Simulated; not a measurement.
## Tuning the hybrid under G0W0: Selenium (P3_121, 3 atoms a cell)

Wanted: the sensitivity of G0W0 for Selenium (P3_121, 3 atoms a cell) to the exact-exchange fraction.

Calculated with an electronic-structure code; G0W0 on a series of starts, plane waves, PAW.

**The experiments to reproduce.**

- Gap 1.68 eV: quasiparticle gap from dI/dV; STS; 78 K; film (ultrathin trigonal Se film on Te film) (“Selenium / Tellurium Two-Dimensional Structures: from Isovalent Se Dopants in Te to Atomically Thin Se Films”, 2023, arxiv:2307.02723).

- Gap 1.95 ± 0.04 eV: optical gap from Tauc plot, consistent with EQE derivative; UV-vis absorption; film (evaporated film annealed at 200 C for 2 min) (“Ultrathin high band gap solar cells with improved efficiencies from the world’s oldest photovoltaic material”, 2017, pmc:5613033).

Report form: the programs' logs are mostly left out.

## (1) Set-up

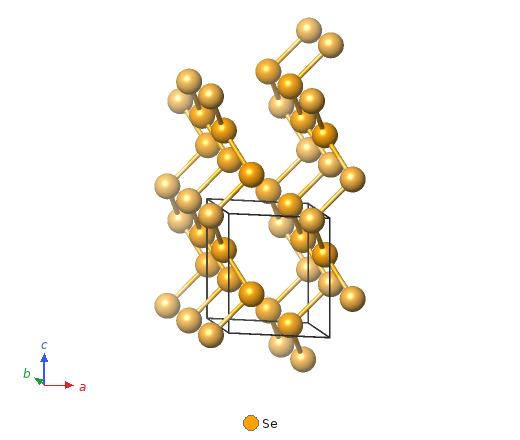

Start, viewed slightly off an axis; selenium orange. 1×2×2 cells are drawn. Some periodic images of atoms are drawn too.

Structure file:

```cif
data_structure
_symmetry_space_group_name_H-M 'P3_121'
_symmetry_Int_Tables_number 152
_cell_length_a 4.3662
_cell_length_b 4.3662
_cell_length_c 4.9536
_cell_angle_alpha 90.000
_cell_angle_beta 90.000
_cell_angle_gamma 120.000
_cell_volume 81.78
loop_
_atom_site_label
_atom_site_type_symbol
_atom_site_symmetry_multiplicity
_atom_site_Wyckoff_symbol
_atom_site_fract_x
_atom_site_fract_y
_atom_site_fract_z
_atom_site_occupancy
Se1 Se 3 a 0.22540 0.00000 0.33333 1
```

The cell and positions come from the Crystallography Open Database and are kept as given unless a step says otherwise.

## (2) Start PBE

Now the one-shot GW correction: screening in the RPA, then the self-energy of the levels asked for. This step takes PAW set soft_1 files.

This step: G0W0 on PBE, plane waves, PAW; PAW set soft_1.

Contents of input.yaml:

```yaml
crystal:
  lattice:
    - [4.3662, 0.0, 0.0]
    - [-2.1831, 3.781240118, 0.0]
    - [0.0, 0.0, 4.9536]
  atoms:
    - { symbol: Se, position: [0.2254, 0.0, 0.3333333333] }
    - { symbol: Se, position: [0.0, 0.2254, 0.6666666667] }
    - { symbol: Se, position: [0.7746, 0.7746, 0.0] }
kpoints:
  mp_grid: { grid: [6, 6, 4] }
hamiltonian:
  xc: pbe
  pseudopotentials: { kind: paw, paw: { folder: soft_1 } }
scf:
  occupations: { method: fixed }
gw:
  n_empty_bands: 341
  ecut_chi: 150.0
  qp_bands: [v2, c2]
  qp_kpoints: band_edges
  screening: { model: contour_deformation }
```

The run is started by

```
$ dft run input.yaml --threads 3 --pin off --max-ram 92160MiB --backend cuda --events-out ev --progress --plain --runs-dir out --devices 1 --max-vram 13GiB
```

Elapsed: 72 s, on 1 × NVIDIA H100 80GB HBM3 (shared by 6 runs) with 3 threads of AMD EPYC 7R13 (Zen 3), shared host; peak memory 1.8 GiB; 2.2 min of CPU time.

Numbers from this step:

* bands summed: 365
* RPA ε∞ on this mesh (eigenvalues): 9.138, 9.138, 13.71
* plane waves in the screening matrix: 351
* q-points in the mesh: 144
* G0W0 gap on the mesh: 1.715 eV
* k of the valence top: 0, -0.5, -0.5
* k of the conduction bottom: 0.3333, 0.3333, -0.5
* starting gap on the mesh: 1.022 eV
* Z at the valence top: 0.7379
* Z at the conduction bottom: 0.7430
* least direct G0W0 gap on the computed points: 1.972 eV

The gap on the mesh goes from 1.02 eV to 1.72 eV, a correction of +0.69 eV. Between the two edge states, bare exchange in place of the xc potential would open the gap by 5.37 eV, and correlation takes back 4.68 eV.

## (3) Start PBE with 35 % screened exact exchange

The share of exact exchange in the start is moved, to follow start and result together. These starts are built on PBE, whatever the semilocal base run was.

This step: G0W0 on PBE with a share 0.35 of screened exact exchange (omega 0.2078 1/A), plane waves, PAW; PAW set soft_1.

input.yaml, as its differences from that of step 2:

```diff
@@ -12,3 +12,6 @@
 hamiltonian:
-  xc: pbe
+  xc:
+    exchange: pbe
+    correlation: pbe
+    exx: { coeff: 0.35, omega: 0.2078 }
   pseudopotentials: { kind: paw, paw: { folder: soft_1 } }
```

Run time: 76 s. Hardware: 1 × NVIDIA H100 80GB HBM3 (shared by 6 runs) with 3 threads; peak memory 2.1 GiB.

Numbers from this step:

| Property | Result |
| --- | --- |
| bands summed | 365 |
| RPA ε∞ on this mesh (eigenvalues) | 5.452, 5.452, 8.200 |
| plane waves in the screening matrix | 351 |
| q-points in the mesh | 144 |
| G0W0 gap on the mesh | 2.337 eV |
| k of the valence top | 0, -0.5, -0.5 |
| k of the conduction bottom | 0.3333, 0.3333, -0.5 |
| starting gap on the mesh | 2.123 eV |
| Z at the valence top | 0.7863 |
| Z at the conduction bottom | 0.7902 |
| least direct G0W0 gap on the computed points | 2.631 eV |

Against the run with 6×6×4 mesh, 341 empty bands, screening to 150 eV, PAW set soft_1 files on PBE, the gap moves by +0.62 eV, while the start moved by +1.10 eV.

## (4) Start PBE with 40 % screened exact exchange

This step: G0W0 on PBE with a share 0.4 of screened exact exchange (omega 0.2078 1/A), plane waves, PAW; PAW set soft_1.

input.yaml, as its differences from that of step 3:

```diff
@@ -15,3 +15,3 @@
     correlation: pbe
-    exx: { coeff: 0.35, omega: 0.2078 }
+    exx: { coeff: 0.4, omega: 0.2078 }
   pseudopotentials: { kind: paw, paw: { folder: soft_1 } }
```

The job ended after 90 s (1 × NVIDIA H100 80GB HBM3 (shared by 6 runs) with 3 threads; peak memory 2.1 GiB; 2.2 min of CPU time).

This step gave:

* bands summed: 365
* RPA ε∞ on this mesh (eigenvalues): 5.170, 5.170, 7.737
* plane waves in the screening matrix: 351
* G0W0 gap on the mesh: 2.425 eV
* k of the valence top: 0, -0.5, -0.5
* k of the conduction bottom: 0.3333, 0.3333, -0.5
* starting gap on the mesh: 2.302 eV
* least direct G0W0 gap on the computed points: 2.723 eV

Against the run with 6×6×4 mesh, 341 empty bands, screening to 150 eV, PAW set soft_1 files on PBE with 35 % screened exact exchange, the gap moves by +0.09 eV, while the start moved by +0.18 eV.

## (5) Start PBE with 50 % screened exact exchange

This step: G0W0 on PBE with a share 0.5 of screened exact exchange (omega 0.2078 1/A), plane waves, PAW; PAW set soft_1.

input.yaml, as its differences from that of step 4:

```diff
@@ -15,3 +15,3 @@
     correlation: pbe
-    exx: { coeff: 0.4, omega: 0.2078 }
+    exx: { coeff: 0.5, omega: 0.2078 }
   pseudopotentials: { kind: paw, paw: { folder: soft_1 } }
```

Elapsed: 2 min, on 1 × NVIDIA H100 80GB HBM3 (shared by 6 runs) with 3 threads; peak memory 2.2 GiB.

This step gave:

```
bands summed                                 : 365
RPA ε∞ on this mesh (eigenvalues)            : 4.696, 4.696, 6.950
plane waves in the screening matrix          : 351
G0W0 gap on the mesh                         : 2.598 eV
k of the valence top                         : 0, -0.5, -0.5
k of the conduction bottom                   : 0.3333, 0.3333, -0.5
starting gap on the mesh                     : 2.673 eV
least direct G0W0 gap on the computed points : 2.906 eV
```

Against the run with 6×6×4 mesh, 341 empty bands, screening to 150 eV, PAW set soft_1 files on PBE with 40 % screened exact exchange, the gap moves by +0.17 eV, while the start moved by +0.37 eV.

## (6) Start PBE with 60 % screened exact exchange

This step: G0W0 on PBE with a share 0.6 of screened exact exchange (omega 0.2078 1/A), plane waves, PAW; PAW set soft_1.

input.yaml, as its differences from that of step 5:

```diff
@@ -15,3 +15,3 @@
     correlation: pbe
-    exx: { coeff: 0.5, omega: 0.2078 }
+    exx: { coeff: 0.6, omega: 0.2078 }
   pseudopotentials: { kind: paw, paw: { folder: soft_1 } }
```

Elapsed: 88 s, on 1 × NVIDIA H100 80GB HBM3 (shared by 6 runs) with 3 threads; peak memory 2.2 GiB; 1.9 min of CPU time.

Numbers from this step:

* bands summed: 365
* RPA ε∞ on this mesh (eigenvalues): 4.317, 4.317, 6.309
* plane waves in the screening matrix: 351
* G0W0 gap on the mesh: 2.767 eV
* k of the valence top: 0, -0.5, -0.5
* k of the conduction bottom: 0.3333, 0.3333, -0.5
* starting gap on the mesh: 3.060 eV
* least direct G0W0 gap on the computed points: 3.084 eV

Against the run with 6×6×4 mesh, 341 empty bands, screening to 150 eV, PAW set soft_1 files on PBE with 50 % screened exact exchange, the gap moves by +0.17 eV, while the start moved by +0.39 eV.

## (7) Start PBE with 90 % screened exact exchange

This step: G0W0 on PBE with a share 0.9 of screened exact exchange (omega 0.2078 1/A), plane waves, PAW; PAW set soft_1.

input.yaml, as its differences from that of step 6:

```diff
@@ -15,3 +15,3 @@
     correlation: pbe
-    exx: { coeff: 0.6, omega: 0.2078 }
+    exx: { coeff: 0.9, omega: 0.2078 }
   pseudopotentials: { kind: paw, paw: { folder: soft_1 } }
```

Run time: 1.8 min. Hardware: 1 × NVIDIA H100 80GB HBM3 (shared by 6 runs) with 3 threads; peak memory 2.2 GiB; 2.5 min of CPU time.

This step gave:

* bands summed: 365
* RPA ε∞ on this mesh (eigenvalues): 3.535, 3.535, 4.966
* plane waves in the screening matrix: 351
* G0W0 gap on the mesh: 3.245 eV
* k of the valence top: 0, -0.5, -0.5
* k of the conduction bottom: 0.3333, 0.3333, -0.5
* starting gap on the mesh: 4.276 eV
* least direct G0W0 gap on the computed points: 3.588 eV

Against the run with 6×6×4 mesh, 341 empty bands, screening to 150 eV, PAW set soft_1 files on PBE with 60 % screened exact exchange, the gap moves by +0.48 eV, while the start moved by +1.22 eV.

## (8) The series

All with 6×6×4 mesh, 341 empty bands, screening to 150 eV, PAW set soft_1 files. The hybrids mix exact exchange into PBE, at short range alone; the row at zero is PBE. Times are wall times on 1 × NVIDIA H100 80GB HBM3 (shared by 6 runs) with 3 threads of AMD EPYC 7R13 (Zen 3), shared host, good to a factor of about two.

| exact-exchange fraction | starting gap (eV) | G0W0 gap (eV) | shift (eV) | mean RPA ε∞ | time |
| --- | --- | --- | --- | --- | --- |
| 0 | 1.02 | 1.72 | +0.69 | 10.66 | 72 s |
| 0.35 | 2.12 | 2.34 | +0.21 | 6.37 | 76 s |
| 0.4 | 2.30 | 2.42 | +0.12 | 6.03 | 90 s |
| 0.5 | 2.67 | 2.60 | −0.08 | 5.45 | 2 min |
| 0.6 | 3.06 | 2.77 | −0.29 | 4.98 | 88 s |
| 0.9 | 4.28 | 3.25 | −1.03 | 4.01 | 1.8 min |

The parts of the quasiparticle energy at the two band edges (eV; QP = start + Σx + Σc − Vxc):

| run | edge | start | Σx | Σc | Vxc | Z | QP |
| --- | --- | --- | --- | --- | --- | --- | --- |
| PBE | valence top | 6.53 | -17.31 | 1.09 | -15.67 | 0.74 | 5.98 |
| PBE | conduction bottom | 7.55 | -11.33 | -3.59 | -15.06 | 0.74 | 7.69 |
| PBE with 90 % screened exact exchange | valence top | 4.63 | -17.84 | 0.89 | -17.59 | 0.84 | 5.27 |
| PBE with 90 % screened exact exchange | conduction bottom | 8.94 | -10.10 | -3.42 | -13.10 | 0.84 | 8.52 |

For a hybrid start, Vxc holds its share of exact exchange. Where G0W0 reorders the edges (PBE with 90 % screened exact exchange), the two states listed lie further apart at the start than the starting gap.

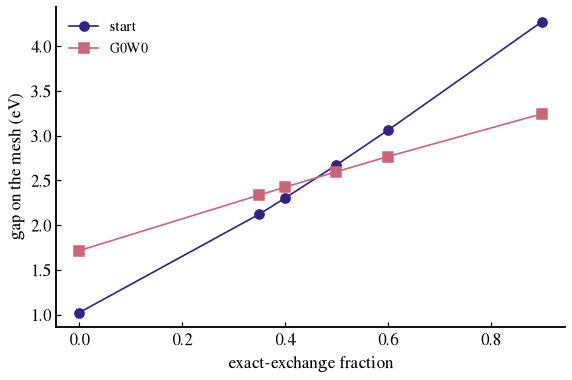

Starting and G0W0 gaps against the exact-exchange fraction.

## (9) Summary of results

```json
{
  "PBE": "start 1.02 eV, G0W0 1.72 eV",
  "PBE with 35 % screened exact exchange": "start 2.12 eV, G0W0 2.34 eV",
  "PBE with 40 % screened exact exchange": "start 2.30 eV, G0W0 2.42 eV",
  "PBE with 50 % screened exact exchange": "start 2.67 eV, G0W0 2.60 eV",
  "PBE with 60 % screened exact exchange": "start 3.06 eV, G0W0 2.77 eV",
  "PBE with 90 % screened exact exchange": "start 4.28 eV, G0W0 3.25 eV",
  "known limits": "not at the basis limit; no spin-orbit coupling"
}
```

What this shows: From 0 to 0.9 the starting gap changes by +3.25 eV and the G0W0 gap by +1.53 eV, while the mean ε∞ goes from 10.66 to 4.01. The correction changes sign near 0.46, where start and G0W0 agree at about 2.53 eV. Against experiment, by G0W0@PBE: the gap of 1.72 eV lies +0.04 eV from the measured 1.68 eV (electronic, 78 K, 2023); the gap of 1.72 eV lies −0.23 eV from the measured 1.95 ± 0.04 eV (optical, 2017). An exciton line or allowed optical edge lies below the quasiparticle gap by the binding energy; a forbidden edge can push the onset above it. The fundamental gap at the top of the series is 3.25 eV. These are gaps on a coarse mesh. The calculation has static nuclei and no excitons; a measured gap holds zero-point and thermal motion, which mostly lowers it. Bands and cutoff are finite, so the gap is not at the basis limit. The miss can reach some tenths of an eV and take either sign; the mesh is an error of its own. The many-body steps are scalar-relativistic: spin-orbit coupling is not in them.

[Paths, hosts, dates, memory and timing lines, banners, echoed tables and standing remarks are left out of the program output.]

[Logs are printed without paths, hosts, clocks, repeated set-up lines and the standing remarks that a program may print on its own settings, such as how far it seeks lower states.]

[Runs of the session that timed out or met a known fault of the program may be left out.]

[Cells called generated may have been cut or substituted from an entry of the Crystallography Open Database or the Materials Project.]

[Hosts, paths, dates, database ids (printed as entryN), source tags and the programs' standing remarks are cut or masked in the printed files.]
